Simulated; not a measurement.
# MgBr+ (singlet): PBE, BLYP, r2SCAN, B97M-V, PBE0, B3LYP, wB97M-V, B2PLYP over vertical gaps between states, def2-QZVPP

How well do these functionals follow the top wave-function level for MgBr+ (singlet) over vertical gaps between states?

Computed with an electronic-structure code, Gaussian basis. Level: def2-QZVPP, all electrons in the functionals, frozen cores in the correlation of double hybrids and RPA.

Plan: PBE, BLYP, r2SCAN, B97M-V, PBE0, B3LYP, wB97M-V, B2PLYP, at charge 1, singlet; charge 1, triplet.

4 further runs of the same task are left out: 4 set aside as unsound or not needed.

### Step 1. What is computed

The geometry is a PBE0/def2-TZVP stationary point (not a proven minimum). No spin-orbit coupling is included. The filled d shell of Br may be among the frozen orbitals whatever the setting's name suggests; the logs give the count.

2 atoms, charge 1, spin multiplicity 1.

Atoms are counted from 1 here; the program's logs count them from 0.

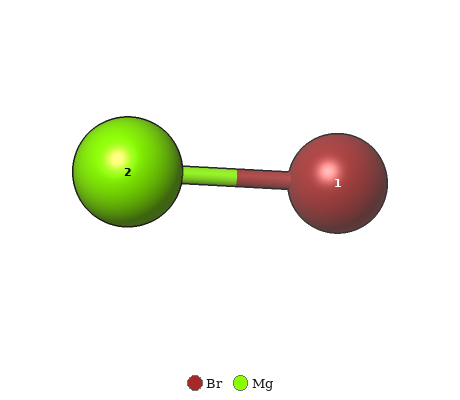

The geometry (bromine red, magnesium green); atoms are numbered from 1 in the order of the file.

No dispersion term is added; B97M-V, wB97M-V hold VV10 nonlocal correlation. B3LYP takes the VWN-RPA correlation.

The geometry shown and the zero of energy belong to the point charge 1, singlet. The yardstick, RCCSD(T), and other wave-function levels (R restricted, U unrestricted, valence and pair active spaces) come from earlier runs.

### Step 2. PBE, charge 1, singlet

in.yaml reads:

```yaml
crystal:
  periodic: [false, false, false]
  atoms:
    - {symbol: Br, position_ang: [0.000000, 0.000000, 0.000000]}
    - {symbol: Mg, position_ang: [0.000000, 0.000000, 2.255700]}
basis:
  gaussian: {orbitals: "def2-QZVPP.json"}
total_charge: 1
hamiltonian: {xc: {name: PBE}}
output: {orbitals: {seedname: orbitals}}
```

Command:

```console
$ dft run in.yaml --threads 1 --pin off --events-out ev --progress --plain --max-ram 2393MiB
```

Log:

```text
Functional definition: PBE
  name "PBE"
  cite "Perdew, Burke & Ernzerhof, Phys. Rev. Lett. 77, 3865 (1996) doi:10.1103/PhysRevLett.77.3865"
  parent pbe
  parameter kappa = 0.804
  parameter beta = 0.06672455060314922
  exchange = pbe_x(kappa = kappa, mu = beta*pi^2/3)
  correlation = pbe_c(beta = beta)
845 factors; their error is unknown
mean field evaluation 1: about -75465.9006 eV, gradient 4.6e1 eV
mean field evaluation 2: about -75385.9587 eV, gradient 1.5e2 eV
mean field evaluation 4: about -75471.5026 eV, gradient 1.5e1 eV
mean field evaluation 8: about -75472.2423 eV, gradient 1.4e-1 eV
mean field evaluation 16: about -75472.2310 eV, gradient 2.0e-5 eV
mean field -75472.23096556 eV, -2773.5533310689 hartree, gradient 2.0e-5 eV, S^2 0.000000; 0 other end points of the search recorded, 0 dependent functions left out
reference -75472.23100372 eV, -2773.5533324711 hartree; 23, 23 occupied and 129, 129 virtual orbitals, 845 factors
Total energy: -75472.23100372 eV, -2773.5533324711 hartree
```

Wall time 2.6 s (1 thread of Arm Neoverse V2, shared host).

### Step 3. PBE, charge 1, triplet

in.yaml: that of step 2 with these lines changed.

```diff
@@ -8,2 +8,3 @@
 total_charge: 1
+magnetization: {spin_polarized: true, initial_magnetization: 2}
 hamiltonian: {xc: {name: PBE}}
```

Same command.

Log:

```text
Functional definition: PBE
  name "PBE"
  cite "Perdew, Burke & Ernzerhof, Phys. Rev. Lett. 77, 3865 (1996) doi:10.1103/PhysRevLett.77.3865"
  parent pbe
  parameter kappa = 0.804
  parameter beta = 0.06672455060314922
  exchange = pbe_x(kappa = kappa, mu = beta*pi^2/3)
  correlation = pbe_c(beta = beta)
845 factors; their error is unknown
mean field evaluation 1: about -75467.2274 eV, gradient 2.0e1 eV
mean field evaluation 2: about -75466.9005 eV, gradient 2.7e1 eV
mean field evaluation 4: about -75469.2546 eV, gradient 1.2e0 eV
mean field evaluation 8: about -75469.2606 eV, gradient 1.5e-2 eV
mean field evaluation 16: about -75468.9788 eV, gradient 7.6e0 eV
mean field evaluation 32: about -75468.2299 eV, gradient 1.0e0 eV
mean field -75469.24915272 eV, -2773.4437514680 hartree, gradient 3.0e-5 eV, S^2 2.002404; 5 other end points of the search recorded, 0 dependent functions left out
reference -75469.24919374 eV, -2773.4437529754 hartree; 24, 22 occupied and 128, 130 virtual orbitals, 845 factors
Total energy: -75469.24919374 eV, -2773.4437529754 hartree
```

Run time: 15 s. Hardware: 1 thread of Arm Neoverse V2, shared host; peak memory 0.28 GiB.

From the report: ⟨S²⟩ of the determinant 2.002 (pure triplet: 2.00).

From charge 1, singlet: +68.8 kcal/mol.

### Step 4. BLYP, charge 1, singlet

in.yaml: that of step 3 with these lines changed.

```diff
@@ -8,4 +8,2 @@
 total_charge: 1
-magnetization: {spin_polarized: true, initial_magnetization: 2}
-hamiltonian: {xc: {name: PBE}}
-output: {orbitals: {seedname: orbitals}}
+hamiltonian: {xc: {name: BLYP}}
```

Launched as before.

Log:

```text
Functional definition: BLYP
  name "BLYP"
  cite "Becke, Phys. Rev. A 38, 3098 (1988) doi:10.1103/PhysRevA.38.3098"
  cite "Lee, Yang & Parr, Phys. Rev. B 37, 785 (1988) doi:10.1103/PhysRevB.37.785"
  parameter beta = 0.0042
  parameter a = 0.04918
  parameter b = 0.132
  parameter c = 0.2533
  parameter d = 0.349
  exchange = b88_x(beta = beta)
  correlation = lyp_c(a = a, b = b, c = c, d = d)
845 factors; their error is unknown
mean field evaluation 1: about -75480.3326 eV, gradient 4.8e1 eV
mean field evaluation 2: about -75378.6453 eV, gradient 1.6e2 eV
mean field evaluation 4: about -75485.9707 eV, gradient 1.8e1 eV
mean field evaluation 8: about -75487.1360 eV, gradient 1.8e-2 eV
mean field -75487.12469341 eV, -2774.1006654720 hartree, gradient 5.7e-5 eV, S^2 0.000000; 0 other end points of the search recorded, 0 dependent functions left out
reference -75487.12495912 eV, -2774.1006752364 hartree; 23, 23 occupied and 129, 129 virtual orbitals, 845 factors
Total energy: -75487.12495912 eV, -2774.1006752364 hartree
```

Wall time 2.9 s (1 thread of Arm Neoverse V2, shared host).

### Step 5. BLYP, charge 1, triplet

in.yaml: that of step 4 with these lines changed.

```diff
@@ -8,2 +8,3 @@
 total_charge: 1
+magnetization: {spin_polarized: true, initial_magnetization: 2}
 hamiltonian: {xc: {name: BLYP}}
```

Same command.

Log:

```text
Functional definition: BLYP
  name "BLYP"
  cite "Becke, Phys. Rev. A 38, 3098 (1988) doi:10.1103/PhysRevA.38.3098"
  cite "Lee, Yang & Parr, Phys. Rev. B 37, 785 (1988) doi:10.1103/PhysRevB.37.785"
  parameter beta = 0.0042
  parameter a = 0.04918
  parameter b = 0.132
  parameter c = 0.2533
  parameter d = 0.349
  exchange = b88_x(beta = beta)
  correlation = lyp_c(a = a, b = b, c = c, d = d)
845 factors; their error is unknown
mean field evaluation 1: about -75482.0659 eV, gradient 2.0e1 eV
mean field evaluation 2: about -75481.4466 eV, gradient 2.9e1 eV
mean field evaluation 4: about -75484.0092 eV, gradient 6.8e0 eV
mean field evaluation 8: about -75484.2054 eV, gradient 1.0e0 eV
mean field evaluation 16: about -75484.1983 eV, gradient 2.8e-4 eV
mean field evaluation 32: about -75483.0885 eV, gradient 9.5e-5 eV
mean field -75484.19826635 eV, -2773.9931212611 hartree, gradient 3.4e-5 eV, S^2 2.001848; 5 other end points of the search recorded, 0 dependent functions left out
reference -75484.19852623 eV, -2773.9931308114 hartree; 24, 22 occupied and 128, 130 virtual orbitals, 845 factors
Total energy: -75484.19852623 eV, -2773.9931308114 hartree
```

Wall time 16 s (1 thread of Arm Neoverse V2, shared host); peak memory 0.28 GiB.

From the report: ⟨S²⟩ of the determinant 2.002 (pure triplet: 2.00).

From charge 1, singlet: +67.5 kcal/mol.

### Step 6. r2SCAN, charge 1, singlet

in.yaml: that of step 5 with these lines changed.

```diff
@@ -8,3 +8,2 @@
 total_charge: 1
-magnetization: {spin_polarized: true, initial_magnetization: 2}
-hamiltonian: {xc: {name: BLYP}}
+hamiltonian: {xc: {name: r2SCAN}}
```

Launched as before.

Log:

```text
Functional definition: r2SCAN
  name "r2SCAN"
  cite "Furness, Kaplan, Ning, Perdew & Sun, J. Phys. Chem. Lett. 11, 8208 (2020) doi:10.1021/acs.jpclett.0c02405"
  cite "Furness, Kaplan, Ning, Perdew & Sun, J. Phys. Chem. Lett. 11, 9248 (2020) doi:10.1021/acs.jpclett.0c03077"
  parent r2scan
  parameter k0 = 0.174
  parameter k1 = 0.065
  parameter a1 = 4.9479
  exchange = r2scan_x(k0 = k0, k1 = k1, a1 = a1)
  correlation = r2scan_c
845 factors; their error is unknown
mean field evaluation 1: about -75479.5428 eV, gradient 4.5e1 eV
mean field evaluation 2: about -75441.4198 eV, gradient 1.1e2 eV
mean field evaluation 4: about -75484.8225 eV, gradient 8.4e0 eV
mean field evaluation 8: about -75484.9806 eV, gradient 1.4e-1 eV
mean field evaluation 16: about -75484.9694 eV, gradient 7.0e-5 eV
mean field -75484.96938258 eV, -2774.0214592599 hartree, gradient 7.0e-5 eV, S^2 0.000000; 0 other end points of the search recorded, 0 dependent functions left out
reference -75484.96939516 eV, -2774.0214597220 hartree; 23, 23 occupied and 129, 129 virtual orbitals, 845 factors
Total energy: -75484.96939516 eV, -2774.0214597220 hartree
```

It took 5.5 s on 1 thread of Arm Neoverse V2, shared host.

### Step 7. r2SCAN, charge 1, triplet

in.yaml: that of step 6 with these lines changed.

```diff
@@ -8,2 +8,3 @@
 total_charge: 1
+magnetization: {spin_polarized: true, initial_magnetization: 2}
 hamiltonian: {xc: {name: r2SCAN}}
```

The command is unchanged.

Log:

```text
Functional definition: r2SCAN
  name "r2SCAN"
  cite "Furness, Kaplan, Ning, Perdew & Sun, J. Phys. Chem. Lett. 11, 8208 (2020) doi:10.1021/acs.jpclett.0c02405"
  cite "Furness, Kaplan, Ning, Perdew & Sun, J. Phys. Chem. Lett. 11, 9248 (2020) doi:10.1021/acs.jpclett.0c03077"
  parent r2scan
  parameter k0 = 0.174
  parameter k1 = 0.065
  parameter a1 = 4.9479
  exchange = r2scan_x(k0 = k0, k1 = k1, a1 = a1)
  correlation = r2scan_c
845 factors; their error is unknown
mean field evaluation 1: about -75480.2480 eV, gradient 1.9e1 eV
mean field evaluation 2: about -75480.7991 eV, gradient 2.3e1 eV
mean field evaluation 4: about -75481.9921 eV, gradient 5.0e-1 eV
mean field evaluation 8: about -75481.9800 eV, gradient 1.0e-2 eV
mean field evaluation 16: about -75481.6409 eV, gradient 8.0e0 eV
mean field -75481.97996447 eV, -2773.9116001707 hartree, gradient 1.4e-5 eV, S^2 2.004752; 2 other end points of the search recorded, 0 dependent functions left out
reference -75481.97997939 eV, -2773.9116007191 hartree; 24, 22 occupied and 128, 130 virtual orbitals, 845 factors
Total energy: -75481.97997939 eV, -2773.9116007191 hartree
```

Run time: 16 s. Hardware: 1 thread of Arm Neoverse V2, shared host; peak memory 0.29 GiB.

From the report: ⟨S²⟩ of the determinant 2.005 (pure triplet: 2.00).

From charge 1, singlet: +68.9 kcal/mol.

### Step 8. B97M-V, charge 1, singlet

in.yaml: that of step 7 with these lines changed.

```diff
@@ -8,3 +8,2 @@
 total_charge: 1
-magnetization: {spin_polarized: true, initial_magnetization: 2}
-hamiltonian: {xc: {name: r2SCAN}}
+hamiltonian: {xc: {name: B97M-V}}
```

The command is unchanged.

Log (excerpt; [...] marks lines left out):

```text
Functional definition: B97M-V
  name "B97M-V"
  cite "Mardirossian & Head-Gordon, J. Chem. Phys. 142, 074111 (2015) doi:10.1063/1.4907719"
  cite "Becke, J. Chem. Phys. 107, 8554 (1997) doi:10.1063/1.475007"
  cite "Vydrov & Van Voorhis, J. Chem. Phys. 133, 244103 (2010) doi:10.1063/1.3521275"
  # Of w^i u^j: cxij and so on, Table III.
[...]
  gx(w, u) = cx00 + cx01*u + cx02*u^2 + (cx10 + cx11*u)*w
  gss(w, u) = css00 + css02*u^2 + css10*w + (css32*w^3 + css42*w^4)*u^2
  gos(w, u) = cos00 + cos01*u + cos03*u^3 + cos10*w + cos32*w^3*u^2
[...]
      + integral(e_c_pw_mod_opposite_spin*gos(b97_w_opposite, b97_u_opposite)) + vv10(b, c)
845 factors; their error is unknown
[...]
mean field -75472.20185852 eV, -2773.5522614050 hartree, gradient 4.5e-5 eV, S^2 0.000000; 0 other end points of the search recorded, 0 dependent functions left out
reference -75472.20191193 eV, -2773.5522633676 hartree; 23, 23 occupied and 129, 129 virtual orbitals, 845 factors
Total energy: -75472.20191193 eV, -2773.5522633676 hartree
```

Wall time 8.5 s (1 thread of Arm Neoverse V2, shared host).

### Step 9. B97M-V, charge 1, triplet

in.yaml: that of step 8 with these lines changed.

```diff
@@ -8,2 +8,3 @@
 total_charge: 1
+magnetization: {spin_polarized: true, initial_magnetization: 2}
 hamiltonian: {xc: {name: B97M-V}}
```

Same command.

Log (excerpt; [...] marks lines left out):

```text
Functional definition: B97M-V
  name "B97M-V"
  cite "Mardirossian & Head-Gordon, J. Chem. Phys. 142, 074111 (2015) doi:10.1063/1.4907719"
  cite "Becke, J. Chem. Phys. 107, 8554 (1997) doi:10.1063/1.475007"
  cite "Vydrov & Van Voorhis, J. Chem. Phys. 133, 244103 (2010) doi:10.1063/1.3521275"
  # Of w^i u^j: cxij and so on, Table III.
[...]
  gx(w, u) = cx00 + cx01*u + cx02*u^2 + (cx10 + cx11*u)*w
  gss(w, u) = css00 + css02*u^2 + css10*w + (css32*w^3 + css42*w^4)*u^2
  gos(w, u) = cos00 + cos01*u + cos03*u^3 + cos10*w + cos32*w^3*u^2
[...]
      + integral(e_c_pw_mod_opposite_spin*gos(b97_w_opposite, b97_u_opposite)) + vv10(b, c)
845 factors; their error is unknown
[...]
mean field -75469.23684350 eV, -2773.4432991126 hartree, gradient 3.9e-5 eV, S^2 2.004289; 6 other end points of the search recorded, 0 dependent functions left out
reference -75469.23690603 eV, -2773.4433014104 hartree; 24, 22 occupied and 128, 130 virtual orbitals, 845 factors
Total energy: -75469.23690603 eV, -2773.4433014104 hartree
```

Run time: 47 s. Hardware: 1 thread of Arm Neoverse V2, shared host; peak memory 0.39 GiB.

From the report: ⟨S²⟩ of the determinant 2.004 (pure triplet: 2.00).

From charge 1, singlet: +68.4 kcal/mol.

(Continued in part 2 of 2.)
